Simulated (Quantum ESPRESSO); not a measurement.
# Band-structure run of NaYbS₂ (part 1 of 2)

System: NaYbS₂ (R-3m, 4 atoms in the cell).
Method: Kohn-Sham DFT of a periodic cell, LDA, SSSP 1.3 efficiency PBE, spin-polarised (Quantum ESPRESSO 7.5).

The structure derives from an entry of the Crystallography Open Database.

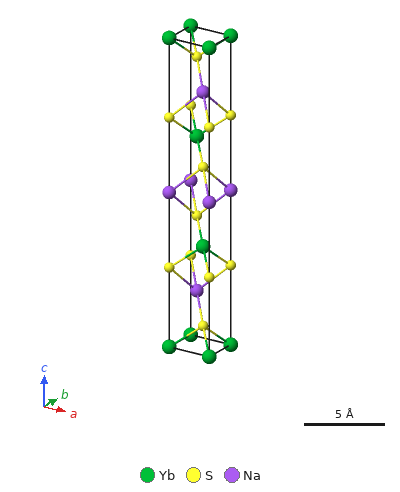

The structure as given in the input (ball-and-stick view of the cell 3 times as large as that of the calculation, set on its symmetry axes, seen slightly off an axis). An atom can appear more than once, as a periodic image. Near neighbours in the periodic cell (some may lie outside the picture): Yb has 6 S at 2.71 Å; S has 3 Na at 2.88 Å and 3 Yb at 2.71 Å; Na has 6 S at 2.88 Å.

### Input file
```
&CONTROL
  calculation = 'scf'
  prefix = 'pwscf'
  outdir = './tmp'
  pseudo_dir = './pseudo'
  tprnfor = .true.
  tstress = .true.
  disk_io = 'low'
/
&SYSTEM
  ibrav = 0
  A = 6.95355848
  nat = 4
  ntyp = 3
  ecutwfc = 55
  ecutrho = 440
  nbnd = 34
  input_dft = 'pz'
  occupations = 'smearing'
  smearing = 'fd'
  degauss = 0.00367493
  nspin = 2
  starting_magnetization(1) = 0.0417
  starting_magnetization(2) = 0
  starting_magnetization(3) = 0
/
&ELECTRONS
  conv_thr = 8d-10
  electron_maxstep = 120
  mixing_beta = 0.3
/
ATOMIC_SPECIES
Yb   173.0540 Yb.paw.z_24.atompaw.wentzcovitch.v1.2.upf
S     32.0600 s_pbe_v1.4.uspp.F.UPF
Na    22.9898 na_pbe_v1.5.uspp.F.UPF
CELL_PARAMETERS alat
   0.2805182419    0.1619572825    0.9460863363
  -0.2805182419    0.1619572825    0.9460863363
   0.0000000000   -0.3239145650    0.9460863363
ATOMIC_POSITIONS alat
Yb     0.0000000000    0.0000000000    0.0000000000
S      0.0000000000    0.0000000000    2.1081736441
S      0.0000000000    0.0000000000    0.7300853649
Na     0.0000000000    0.0000000000    1.4191295045
K_POINTS automatic
8 8 8 0 0 0
```

### File pp_density.in
```
&INPUTPP
  prefix = 'pwscf'
  outdir = './tmp'
  filplot = 'density.dat'
  plot_num = 0
/
&PLOT
  nfile = 1
  filepp(1) = 'density.dat'
  iflag = 3
  output_format = 6
  fileout = 'density.cube'
/
```

### File pp_potential.in
```
&INPUTPP
  prefix = 'pwscf'
  outdir = './tmp'
  filplot = 'potential.dat'
  plot_num = 11
/
&PLOT
  nfile = 1
  filepp(1) = 'potential.dat'
  iflag = 3
  output_format = 6
  fileout = 'potential.cube'
/
```

### File pp_spin.in
```
&INPUTPP
  prefix = 'pwscf'
  outdir = './tmp'
  filplot = 'spin.dat'
  plot_num = 6
/
&PLOT
  nfile = 1
  filepp(1) = 'spin.dat'
  iflag = 3
  output_format = 6
  fileout = 'spin.cube'
/
```

### File bands.in
```
&CONTROL
  calculation = 'bands'
  prefix = 'pwscf'
  outdir = './tmp'
  pseudo_dir = './pseudo'
  disk_io = 'low'
  verbosity = 'high'
/
&SYSTEM
  ibrav = 0
  A = 6.95355848
  nat = 4
  ntyp = 3
  ecutwfc = 55
  ecutrho = 440
  nbnd = 34
  input_dft = 'pz'
  occupations = 'smearing'
  smearing = 'fd'
  degauss = 0.00367493
  nspin = 2
  starting_magnetization(1) = 0.0417
  starting_magnetization(2) = 0
  starting_magnetization(3) = 0
/
&ELECTRONS
  conv_thr = 1d-08
  electron_maxstep = 120
  mixing_beta = 0.3
  diago_full_acc = .true.
/
ATOMIC_SPECIES
Yb   173.0540 Yb.paw.z_24.atompaw.wentzcovitch.v1.2.upf
S     32.0600 s_pbe_v1.4.uspp.F.UPF
Na    22.9898 na_pbe_v1.5.uspp.F.UPF
CELL_PARAMETERS alat
   0.2805182419    0.1619572825    0.9460863363
  -0.2805182419    0.1619572825    0.9460863363
   0.0000000000   -0.3239145650    0.9460863363
ATOMIC_POSITIONS alat
Yb     0.0000000000    0.0000000000    0.0000000000
S      0.0000000000    0.0000000000    2.1081736441
S      0.0000000000    0.0000000000    0.7300853649
Na     0.0000000000    0.0000000000    1.4191295045
K_POINTS crystal
60
 0.0000000000  0.0000000000  0.0000000000 1
 0.0625000000  0.0000000000  0.0000000000 1
 0.1250000000  0.0000000000  0.0000000000 1
 0.1875000000  0.0000000000  0.0000000000 1
 0.2500000000  0.0000000000  0.0000000000 1
 0.3125000000  0.0000000000  0.0000000000 1
 0.3750000000  0.0000000000  0.0000000000 1
 0.4375000000  0.0000000000  0.0000000000 1
 0.5000000000  0.0000000000  0.0000000000 1
 0.5000000000  0.0372406459 -0.0372406459 1
 0.5000000000  0.0744812919 -0.0744812919 1
 0.5000000000  0.1117219378 -0.1117219378 1
 0.5000000000  0.1489625837 -0.1489625837 1
 0.5000000000  0.1862032297 -0.1862032297 1
 0.8137967703  0.5000000000  0.1862032297 1
 0.7789304625  0.5000000000  0.2210695375 1
 0.7440641547  0.5000000000  0.2559358453 1
 0.7091978469  0.5000000000  0.2908021531 1
 0.6743315391  0.5000000000  0.3256684609 1
 0.6394652313  0.5000000000  0.3605347687 1
 0.6045989234  0.5000000000  0.3954010766 1
 0.5697326156  0.5000000000  0.4302673844 1
 0.5348663078  0.5000000000  0.4651336922 1
 0.5000000000  0.5000000000  0.5000000000 1
 0.3750000000  0.3750000000  0.3750000000 1
 0.2500000000  0.2500000000  0.2500000000 1
 0.1250000000  0.1250000000  0.1250000000 1
 0.0000000000  0.0000000000  0.0000000000 1
 0.0311910559  0.0000000000 -0.0311910559 1
 0.0623821118  0.0000000000 -0.0623821118 1
 0.0935731677  0.0000000000 -0.0935731677 1
 0.1247642236  0.0000000000 -0.1247642236 1
 0.1559552795  0.0000000000 -0.1559552795 1
 0.1871463354  0.0000000000 -0.1871463354 1
 0.2183373913  0.0000000000 -0.2183373913 1
 0.2495284472  0.0000000000 -0.2495284472 1
 0.2807195031  0.0000000000 -0.2807195031 1
 0.3119105589  0.0000000000 -0.3119105589 1
 0.3431016148  0.0000000000 -0.3431016148 1
 0.6568983852  0.3431016148  0.0000000000 1
 0.6255187081  0.3744812919  0.0000000000 1
 0.5941390311  0.4058609689  0.0000000000 1
 0.5627593541  0.4372406459  0.0000000000 1
 0.5313796770  0.4686203230  0.0000000000 1
 0.5000000000  0.5000000000  0.0000000000 1
 0.6568983852  0.6568983852  0.1862032297 1
 0.6412085466  0.6412085466  0.2175829067 1
 0.6255187081  0.6255187081  0.2489625837 1
 0.6098288696  0.6098288696  0.2803422608 1
 0.5941390311  0.5941390311  0.3117219378 1
 0.5784491926  0.5784491926  0.3431016148 1
 0.5627593541  0.5627593541  0.3744812919 1
 0.5470695155  0.5470695155  0.4058609689 1
 0.5313796770  0.5313796770  0.4372406459 1
 0.5156898385  0.5156898385  0.4686203230 1
 0.5000000000  0.5000000000  0.5000000000 1
 0.5000000000  0.0000000000  0.0000000000 1
 0.6045989234  0.1143672049  0.1143672049 1
 0.7091978469  0.2287344099  0.2287344099 1
 0.8137967703  0.3431016148  0.3431016148 1
```

Run as:
```bash
OMP_NUM_THREADS=1 pw.x -in pw.in > pw.out
OMP_NUM_THREADS=1 pp.x -in pp_density.in > pp_density.out
OMP_NUM_THREADS=1 pp.x -in pp_potential.in > pp_potential.out
OMP_NUM_THREADS=1 pp.x -in pp_spin.in > pp_spin.out
OMP_NUM_THREADS=1 pw.x -in bands.in > bands.out
```

### The program's output
```
This program is part of the open-source Quantum ESPRESSO suite
     for quantum simulation of materials; please cite
         "P. Giannozzi et al., J. Phys.:Condens. Matter 21 395502 (2009);
         "P. Giannozzi et al., J. Phys.:Condens. Matter 29 465901 (2017);
         "P. Giannozzi et al., J. Chem. Phys. 152 154105 (2020);
          URL
     in publications or presentations arising from this work. More details at

     file Yb.paw.z_24.atompaw.wentzcovitch.v1.2.upf: wavefunction(s)  6S 0P 5D 0D 4F 0F renormalized

     IMPORTANT: XC functional enforced from input :
     Exchange-correlation= PZ
                           (   1   1   0   0   0   0   0)
     Any further DFT definition will be discarded
     Please, verify this is what you really want

     Message from routine setup:
     using ibrav=0 with symmetry is DISCOURAGED, use correct ibrav instead

     G-vector sticks info
     --------------------
     sticks:   dense  smooth     PW     G-vecs:    dense   smooth      PW
     Sum        3245    1623    509                91175    32213    5595

     Using Slab Decomposition

     bravais-lattice index     =            0
     lattice parameter (alat)  =      13.1403  a.u.
     unit-cell volume          =     585.1424 (a.u.)^3
     number of atoms/cell      =            4
     number of atomic types    =            3
     number of electrons       =        45.00
     number of Kohn-Sham states=           34
     kinetic-energy cutoff     =      55.0000  Ry
     charge density cutoff     =     440.0000  Ry
     scf convergence threshold =      8.0E-10
     mixing beta               =       0.3000
     number of iterations used =            8  plain     mixing
     Exchange-correlation= PZ
                           (   1   1   0   0   0   0   0)

     celldm(1)=  13.140321  celldm(2)=   0.000000  celldm(3)=   0.000000
     celldm(4)=   0.000000  celldm(5)=   0.000000  celldm(6)=   0.000000

     crystal axes: (cart. coord. in units of alat)
               a(1) = (   0.280518   0.161957   0.946086 )
               a(2) = (  -0.280518   0.161957   0.946086 )
               a(3) = (   0.000000  -0.323915   0.946086 )

     reciprocal axes: (cart. coord. in units 2 pi/alat)
               b(1) = (  1.782415  1.029078  0.352329 )
               b(2) = ( -1.782415  1.029078  0.352329 )
               b(3) = ( -0.000000 -2.058156  0.352329 )

     PseudoPot. # 1 for Yb read from file:
     Yb.paw.z_24.atompaw.wentzcovitch.v1.2.upf
     Pseudo is Projector augmented-wave + core cor, Zval = 24.0
     Generated using ATOMPAW code
     Shape of augmentation charge: BESSEL
     Using radial grid of 1117 points,  8 beta functions with:
                l(1) =   0
                l(2) =   0
                l(3) =   1
                l(4) =   1
                l(5) =   2
                l(6) =   2
                l(7) =   3
                l(8) =   3
     Q(r) pseudized with 0 coefficients

     PseudoPot. # 2 for S  read from file:
     s_pbe_v1.4.uspp.F.UPF
     Pseudo is Ultrasoft + core correction, Zval =  6.0
     Generated by new atomic code, or converted to UPF format
     Using radial grid of  907 points,  6 beta functions with:
                l(1) =   0
                l(2) =   0
                l(3) =   1
                l(4) =   1
                l(5) =   2
                l(6) =   2
     Q(r) pseudized with  8 coefficients,  rinner =    1.300   1.300   1.300
                                                       1.300   1.300

     PseudoPot. # 3 for Na read from file:
     na_pbe_v1.5.uspp.F.UPF
     Pseudo is Ultrasoft, Zval =  9.0
     Generated by new atomic code, or converted to UPF format
     Using radial grid of  819 points,  5 beta functions with:
                l(1) =   0
                l(2) =   0
                l(3) =   1
                l(4) =   1
                l(5) =   2
     Q(r) pseudized with  8 coefficients,  rinner =    1.250   1.250   1.250
                                                       1.250   1.250

     atomic species   valence    mass     pseudopotential
     Yb               24.00   173.05400     Yb( 1.00)
     S                 6.00    32.06000     S ( 1.00)
     Na                9.00    22.98980     Na( 1.00)

     Starting magnetic structure
     atomic species   magnetization
     Yb              0.042
     S               0.000
     Na              0.000

     12 Sym. Ops., with inversion, found

   Cartesian axes

     site n.     atom                  positions (alat units)
         1        Yb     tau(   1) = (   0.0000000   0.0000000   0.0000000  )
         2        S      tau(   2) = (   0.0000000   0.0000000   2.1081736  )
         3        S      tau(   3) = (   0.0000000   0.0000000   0.7300854  )
         4        Na     tau(   4) = (   0.0000000   0.0000000   1.4191295  )

     number of k points=    65  Fermi-Dirac smearing, width (Ry)=  0.0037
                       cart. coord. in units 2pi/alat
        k(    1) = (   0.0000000   0.0000000   0.0000000), wk =   0.0019531
        k(    2) = (  -0.0000000  -0.2572695   0.0440411), wk =   0.0117188
        k(    3) = (  -0.0000000  -0.5145390   0.0880822), wk =   0.0117188
        k(    4) = (  -0.0000000  -0.7718085   0.1321232), wk =   0.0117188
        k(    5) = (   0.0000000   1.0290779  -0.1761643), wk =   0.0058594
        k(    6) = (  -0.2228019  -0.1286347   0.0880822), wk =   0.0117188
        k(    7) = (  -0.2228019  -0.3859042   0.1321232), wk =   0.0234375
        k(    8) = (  -0.2228019  -0.6431737   0.1761643), wk =   0.0234375
        k(    9) = (  -0.2228019   1.1577127  -0.1321232), wk =   0.0234375
        k(   10) = (  -0.2228019   0.9004432  -0.0880822), wk =   0.0234375
        k(   11) = (  -0.2228019   0.6431737  -0.0440411), wk =   0.0234375
        k(   12) = (  -0.2228019   0.3859042   0.0000000), wk =   0.0117188
        k(   13) = (  -0.4456038  -0.2572695   0.1761643), wk =   0.0117188
        k(   14) = (  -0.4456038  -0.5145390   0.2202054), wk =   0.0234375
        k(   15) = (  -0.4456038   1.2863474  -0.0880822), wk =   0.0234375
        k(   16) = (  -0.4456038   1.0290779  -0.0440411), wk =   0.0234375
        k(   17) = (  -0.4456038   0.7718085   0.0000000), wk =   0.0117188
        k(   18) = (  -0.6684057  -0.3859042   0.2642465), wk =   0.0117188
        k(   19) = (  -0.6684057   1.4149822  -0.0440411), wk =   0.0234375
        k(   20) = (  -0.6684057   1.1577127  -0.0000000), wk =   0.0117188
        k(   21) = (   0.8912076   0.5145390  -0.3523287), wk =   0.0058594
        k(   22) = (  -0.0000000   0.0000000   0.1321232), wk =   0.0039062
        k(   23) = (  -0.0000000  -0.2572695   0.1761643), wk =   0.0117188
        k(   24) = (  -0.0000000  -0.5145390   0.2202054), wk =   0.0117188
        k(   25) = (   0.0000000   1.2863474  -0.0880822), wk =   0.0117188
        k(   26) = (   0.0000000   1.0290779  -0.0440411), wk =   0.0117188
        k(   27) = (   0.0000000   0.7718085   0.0000000), wk =   0.0117188
        k(   28) = (   0.0000000   0.5145390   0.0440411), wk =   0.0117188
        k(   29) = (  -0.2228019  -0.1286347   0.2202054), wk =   0.0117188
        k(   30) = (  -0.2228019  -0.3859042   0.2642465), wk =   0.0234375
        k(   31) = (  -0.2228019   1.4149822  -0.0440411), wk =   0.0234375
        k(   32) = (  -0.2228019   1.1577127  -0.0000000), wk =   0.0234375
        k(   33) = (  -0.2228019   0.9004432   0.0440411), wk =   0.0234375
        k(   34) = (  -0.2228019   0.6431737   0.0880822), wk =   0.0234375
        k(   35) = (  -0.4456038  -0.2572695   0.3082876), wk =   0.0117188
        k(   36) = (  -0.4456038   1.5436169   0.0000000), wk =   0.0234375
        k(   37) = (  -0.4456038   1.2863474   0.0440411), wk =   0.0234375
        k(   38) = (  -0.4456038   1.0290779   0.0880822), wk =   0.0234375
        k(   39) = (  -0.4456038   0.7718085   0.1321232), wk =   0.0234375
        k(   40) = (   1.1140095   0.6431737  -0.3082876), wk =   0.0117188
        k(   41) = (   1.1140095   0.3859042  -0.2642465), wk =   0.0234375
        k(   42) = (   1.1140095   0.1286347  -0.2202054), wk =   0.0234375
        k(   43) = (   1.1140095  -0.1286347  -0.1761643), wk =   0.0117188
        k(   44) = (   0.8912076   0.5145390  -0.2202054), wk =   0.0117188
        k(   45) = (   0.8912076   0.2572695  -0.1761643), wk =   0.0234375
        k(   46) = (   0.6684057   0.3859042  -0.1321232), wk =   0.0117188
        k(   47) = (  -0.0000000   0.0000000   0.2642465), wk =   0.0039062
        k(   48) = (  -0.0000000  -0.2572695   0.3082876), wk =   0.0117188
        k(   49) = (   0.0000000   1.5436169   0.0000000), wk =   0.0117188
        k(   50) = (   0.0000000   1.2863474   0.0440411), wk =   0.0117188
        k(   51) = (   0.0000000   1.0290779   0.0880822), wk =   0.0117188
        k(   52) = (  -0.2228019  -0.1286347   0.3523287), wk =   0.0117188
        k(   53) = (  -0.2228019   1.6722517   0.0440411), wk =   0.0234375
        k(   54) = (  -0.2228019   1.4149822   0.0880822), wk =   0.0234375
        k(   55) = (  -0.2228019   1.1577127   0.1321232), wk =   0.0234375
        k(   56) = (   1.3368115   0.7718085  -0.2642465), wk =   0.0117188
        k(   57) = (   1.3368115   0.5145390  -0.2202054), wk =   0.0234375
        k(   58) = (   1.3368115   0.2572695  -0.1761643), wk =   0.0117188
        k(   59) = (   1.1140095   0.6431737  -0.1761643), wk =   0.0117188
        k(   60) = (  -0.0000000   0.0000000   0.3963697), wk =   0.0039062
        k(   61) = (  -0.0000000   1.8008864   0.0880822), wk =   0.0117188
        k(   62) = (  -0.0000000   1.5436169   0.1321232), wk =   0.0117188
        k(   63) = (   1.5596134   0.9004432  -0.2202054), wk =   0.0117188
        k(   64) = (   1.5596134   0.6431737  -0.1761643), wk =   0.0117188
        k(   65) = (   0.0000000   0.0000000  -0.5284930), wk =   0.0019531

     Dense  grid:    91175 G-vectors     FFT dimensions: (  90,  90,  90)

     Smooth grid:    32213 G-vectors     FFT dimensions: (  64,  64,  64)

     Generating pointlists ...
     new r_m :   0.1606 (alat units)  2.1103 (a.u.) for type    1
     new r_m :   0.1606 (alat units)  2.1103 (a.u.) for type    2
     new r_m :   0.1706 (alat units)  2.2414 (a.u.) for type    3
```

Run time: the LDA band structure behind this (4 atoms in its input) needed 24 min (wall time) on one thread of Intel Xeon Platinum 8581C (Emerald Rapids). The host was shared, so the time is rough.
